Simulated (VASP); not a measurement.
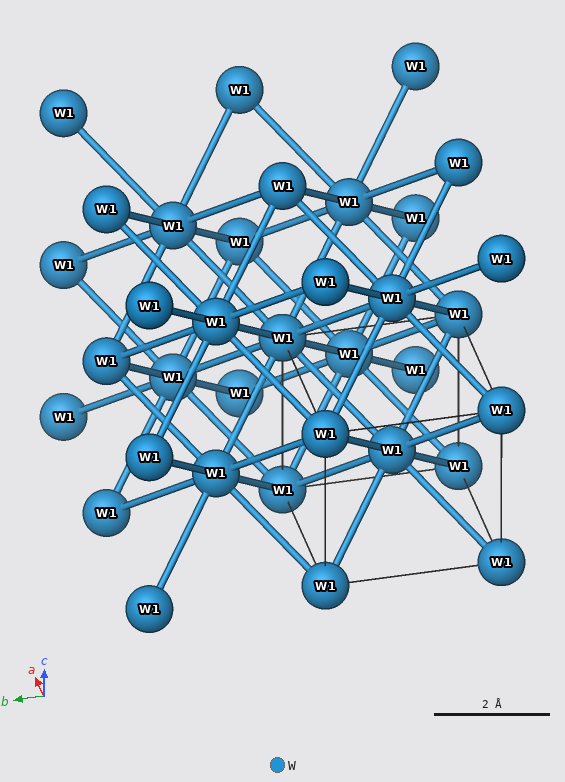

*The input geometry (ball-and-stick view of the cell 2 times as large as that of the calculation, set on its symmetry axes, repeated 2 × 2 × 2, seen at an oblique angle; atoms are numbered from 1 in the order of the input).*

**W: charges calculation (part 1 of 2)**

- system: W (1 atom in the cell)
- method: Kohn-Sham DFT of a periodic cell, RPBE with D3(BJ), VASP PAW PBE potentials, materialsproject, no spin polarisation (VASP 6.6.1)

The structure derives from an entry of the Crystallography Open Database.

## OSZICAR
```
N       E                     dE             d eps       ncg     rms          rms(c)
DAV:   1     0.775496955635E+02    0.77550E+02   -0.79550E+03  1584   0.145E+03
DAV:   2    -0.114562624897E+02   -0.89006E+02   -0.86086E+02  1683   0.333E+02
DAV:   3    -0.129619273094E+02   -0.15057E+01   -0.14932E+01  1808   0.431E+01
DAV:   4    -0.129701294855E+02   -0.82022E-02   -0.82122E-02  1692   0.339E+00
DAV:   5    -0.129701924154E+02   -0.62930E-04   -0.62943E-04  1820   0.307E-01    0.206E+01
DAV:   6    -0.127456436799E+02    0.22455E+00   -0.90419E-02  1677   0.425E+00    0.110E+01
DAV:   7    -0.124156275681E+02    0.33002E+00   -0.37919E-01  1683   0.827E+00    0.308E+00
DAV:   8    -0.123878664501E+02    0.27761E-01   -0.14368E-01  1683   0.439E+00    0.220E-01
DAV:   9    -0.123881233772E+02   -0.25693E-03   -0.11933E-03  1655   0.406E-01    0.889E-02
DAV:  10    -0.123880858913E+02    0.37486E-04   -0.25696E-04  1689   0.236E-01    0.534E-02
DAV:  11    -0.123880903473E+02   -0.44560E-05   -0.63288E-06  1742   0.369E-02    0.295E-02
DAV:  12    -0.123880777183E+02    0.12629E-04   -0.13931E-06  1672   0.146E-02    0.151E-03
DAV:  13    -0.123880784947E+02   -0.77638E-06   -0.86771E-08   972   0.433E-03    0.240E-03
DAV:  14    -0.123880804322E+02   -0.19375E-05   -0.15007E-08   816   0.170E-03    0.118E-04
DAV:  15    -0.123880800360E+02    0.39619E-06   -0.12153E-09   810   0.482E-04    0.388E-05
DAV:  16    -0.123880800197E+02    0.16323E-07   -0.11978E-10   798   0.174E-04
   1 F= -.17196443E+02 E0= -.17196443E+02  d E =0.000000E+00
```

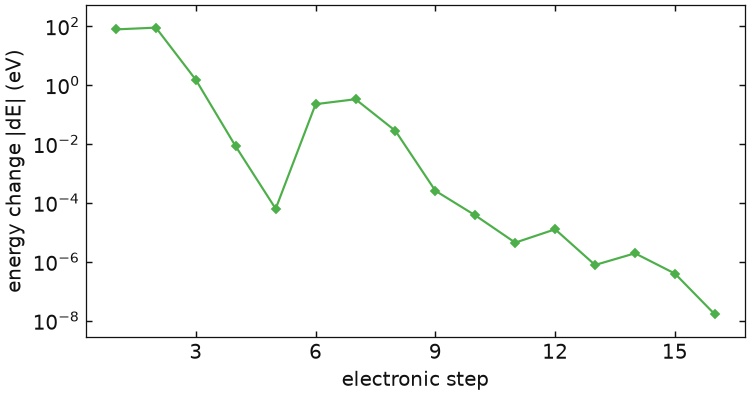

*Convergence of the self-consistent field: energy change |dE| against the electronic step.*

It takes 16 electronic steps. The density is held fixed in the first few steps, and dE rises again when its update begins.

## Parts of OUTCAR
```
PREC = Accurate
   ENCUT = 520
   EDIFF = 1E-7
   ISMEAR = -5
   LREAL = False
   LASPH = True
   NELM = 100
   ISIF = 2
   GGA = RP
   IVDW = 12
   LORBIT = 11
 IVDW          = 12
 VDW_S6        =  1.00000000  s6, scaling of the dipole-dipole dispersion
 VDW_S8        =  0.83179998  s8, scaling of the dipole-quadrupole dispersion
 VDW_A1        =  0.18200000  a1, scaling of the critical radii
 VDW_A2        =  4.00939989  a2, offset of the critical radii
 VDW_RADIUS    = 50.20216178  two-body interaction cutoff (in Angstroms)
 VDW_CNRADIUS  = 21.16708996  CN, coordination number cutoff (in Angstroms)

 ion  position               nearest neighbor table
   1  0.000  0.000  0.000-

  LATTYP: Found a body centered cubic cell.
 ALAT       =     3.1646900000

  Lattice vectors:

 A1 = (  -1.5823450000,   1.5823450000,   1.5823450000)
 A2 = (   1.5823450000,  -1.5823450000,   1.5823450000)
 A3 = (   1.5823450000,   1.5823450000,  -1.5823450000)

Analysis of symmetry for initial positions (statically):
=====================================================================
 Subroutine PRICEL returns:
 Original cell was already a primitive cell.

 Routine SETGRP: Setting up the symmetry group for a
 body centered cubic supercell.

 Subroutine GETGRP returns: Found 48 space group operations
 (whereof 48 operations were pure point group operations)
 out of a pool of 48 trial point group operations.

The static configuration has the point symmetry O_h .

Analysis of symmetry for dynamics (positions and initial velocities):
=====================================================================
 Subroutine PRICEL returns:
 Original cell was already a primitive cell.

 Routine SETGRP: Setting up the symmetry group for a
 body centered cubic supercell.

 Subroutine GETGRP returns: Found 48 space group operations
 (whereof 48 operations were pure point group operations)
 out of a pool of 48 trial point group operations.

The dynamic configuration has the point symmetry O_h .

 Subroutine INISYM returns: Found 48 space group operations
 (whereof 48 operations are pure point group operations),
 and found     1 'primitive' translations

----------------------------------------------------------------------------------------

                                     Primitive cell

  volume of cell :      15.8476

  direct lattice vectors                    reciprocal lattice vectors
    -1.582345000  1.582345000  1.582345000     0.000000000  0.315986716  0.315986716
     1.582345000 -1.582345000  1.582345000     0.315986716  0.000000000  0.315986716
     1.582345000  1.582345000 -1.582345000     0.315986716  0.315986716  0.000000000

  length of vectors
     2.740701935  2.740701935  2.740701935     0.446872699  0.446872699  0.446872699

  position of ions in fractional coordinates (direct lattice)
     0.000000000  0.000000000  0.000000000

  ion indices of the primitive-cell ions
   primitive index   ion index
                 1           1

----------------------------------------------------------------------------------------

 KPOINTS: Automatic mesh

Automatic generation of k-mesh.
 Grid dimensions read from file:
 generate k-points for:   12   12   12

 Generating k-lattice:

  Cartesian coordinates                     Fractional coordinates (reciprocal lattice)
     0.000000000  0.026332226  0.026332226     0.083333333  0.000000000  0.000000000
     0.026332226  0.000000000  0.026332226     0.000000000  0.083333333  0.000000000
     0.026332226  0.026332226  0.000000000     0.000000000  0.000000000  0.083333333

  Length of vectors
     0.037239392  0.037239392  0.037239392

  Shift w.r.t. Gamma in fractional coordinates (k-lattice)
     0.000000000  0.000000000  0.000000000

 TETIRR: Found   1910 inequivalent tetrahedra from    10368

 Subroutine IBZKPT returns following result:
 ===========================================

 Found     72 irreducible k-points:

 Following reciprocal coordinates:
            Coordinates               Weight
  0.000000  0.000000  0.000000      1.000000
  0.083333  0.000000  0.000000     12.000000
  0.166667  0.000000  0.000000     12.000000
  0.250000  0.000000  0.000000     12.000000
  0.333333  0.000000  0.000000     12.000000
  0.416667  0.000000  0.000000     12.000000
  0.500000  0.000000  0.000000      6.000000
  0.083333  0.083333  0.000000     24.000000
  0.166667  0.083333  0.000000     48.000000
  0.250000  0.083333  0.000000     48.000000
  0.333333  0.083333 -0.000000     48.000000
  0.416667  0.083333  0.000000     48.000000
  0.166667  0.166667  0.000000     24.000000
  0.250000  0.166667 -0.000000     48.000000
  0.333333  0.166667  0.000000     48.000000
  0.416667  0.166667 -0.000000     24.000000
  0.250000  0.250000  0.000000     24.000000
  0.333333  0.250000  0.000000     48.000000
  0.333333  0.333333  0.000000      8.000000
  0.083333  0.083333  0.083333      8.000000
  0.166667  0.083333  0.083333     24.000000
  0.250000  0.083333  0.083333     24.000000
  0.333333  0.083333  0.083333     24.000000
  0.416667  0.083333  0.083333     12.000000
 -0.083333  0.083333  0.083333      6.000000
  0.166667  0.166667  0.083333     24.000000
  0.250000  0.166667  0.083333     48.000000
  0.333333  0.166667  0.083333     48.000000
 -0.166667  0.166667  0.083333     24.000000
  0.250000  0.250000  0.083333     24.000000
  0.333333  0.250000  0.083333     24.000000
 -0.250000  0.250000  0.083333     24.000000
 -0.166667  0.250000  0.083333     24.000000
 -0.333333  0.333333  0.083333     24.000000
 -0.250000  0.333333  0.083333     48.000000
 -0.416667  0.416667  0.083333     24.000000
 -0.333333  0.416667  0.083333     48.000000
 -0.250000  0.416667  0.083333     24.000000
  0.500000  0.500000  0.083333     12.000000
 -0.416667  0.500000  0.083333     48.000000
 -0.333333  0.500000  0.083333     48.000000
 -0.416667 -0.416667  0.083333     24.000000
 -0.333333 -0.416667  0.083333     24.000000
  0.166667  0.166667  0.166667      8.000000
  0.250000  0.166667  0.166667     24.000000
  0.333333  0.166667  0.166667     12.000000
 -0.166667  0.166667  0.166667      6.000000
  0.250000  0.250000  0.166667     24.000000
 -0.250000  0.250000  0.166667     24.000000
 -0.333333  0.333333  0.166667     24.000000
 [... further k-points ...]
   k-points           NKPTS =     72   k-points in BZ     NKDIM =     72   number of bands    NBANDS=     11
   number of dos      NEDOS =    301   number of ions     NIONS =      1
   total plane-waves  NPLWV =   8000
   dimension x,y,z NGX =    20 NGY =   20 NGZ =   20
   dimension x,y,z NGXF=    40 NGYF=   40 NGZF=   40
   ions per type =               1
   NGX,Y,Z   is equivalent  to a cutoff of  12.13, 12.13, 12.13 a.u.
   NGXF,Y,Z  is equivalent  to a cutoff of  24.26, 24.26, 24.26 a.u.
 SYSTEM =  unknown system
   PREC   = accura    normal or accurate (medium, high low for compatibility)
   ISTART =      0    job   : 0-new  1-cont  2-samecut
   ICHARG =      2    charge: 1-file 2-atom 10-const
   ISPIN  =      1    spin polarized calculation?
   LNONCOLLINEAR =      F non collinear calculations
   LSORBIT =      F    spin-orbit coupling
   LASPH  =      T    aspherical Exc in radial PAW
   ENCUT  =  520.0 eV  38.22 Ry    6.18 a.u.   5.10  5.10  5.10*2*pi/ulx,y,z
   NELM   =    100;   NELMIN=  2; NELMDL= -5     # of ELM steps
   EDIFF  = 0.1E-06   stopping-criterion for ELM
   LREAL  =      F    real-space projection
   EDIFFG = 0.1E-05   stopping-criterion for IOM
   NSW    =      0    number of steps for IOM
   IBRION =     -1    ionic relax: 0-MD 1-quasi-New 2-CG
   NFREE  =      0    steps in history (QN), initial steepest desc. (CG)
   ISIF   =      2    stress and relaxation
   ISYM   =      2    0-nonsym 1-usesym 2-fastsym
   POTIM  = 0.5000    time-step for ionic-motion
   TEBEG  =    0.0;   TEEND  =   0.0 temperature during run
   PSTRESS=    0.0 pullay stress
   NELECT =      14.0000    total number of electrons
   NUPDOWN=      -1.0000    fix difference up-down
   EMIN   =  10.00;   EMAX   =-10.00  energy-range for DOS
   EFERMI =   0.00;   METHOD = LEGACY
   ISMEAR =    -5;   SIGMA  =   0.05  broadening in eV -4-tet -1-fermi 0-gaus
   EFERMI_NEDOS =   21; number of points for ismear=-14 and -15
   IALGO  =     38    algorithm
   IMIX   =      4    mixing-type and parameters
     AMIX     =   0.40;   BMIX     =  3.00
     AMIX_MAG =   1.60;   BMIX_MAG =  3.00
  volume/ion in A,a.u.               =      15.85       106.94
  Fermi-wavevector in a.u.,A,eV,Ry     =   1.570832  2.968442 33.572544  2.467512
  Thomas-Fermi vector in A             =   2.672506
   LORBIT       =     11    0 simple, 1 ext, 2 COOP (PROOUT), +10 PAW based schemes
   GGA     = RP    functional components
   LHFCALC =     F    Hartree Fock is set to
   AEXX    =    0.0000 exact exchange contribution
   IVDW    =    12    specifies the selected vdW correction
```

Command: `mpirun -np 1 vasp_std > vasp.out`.
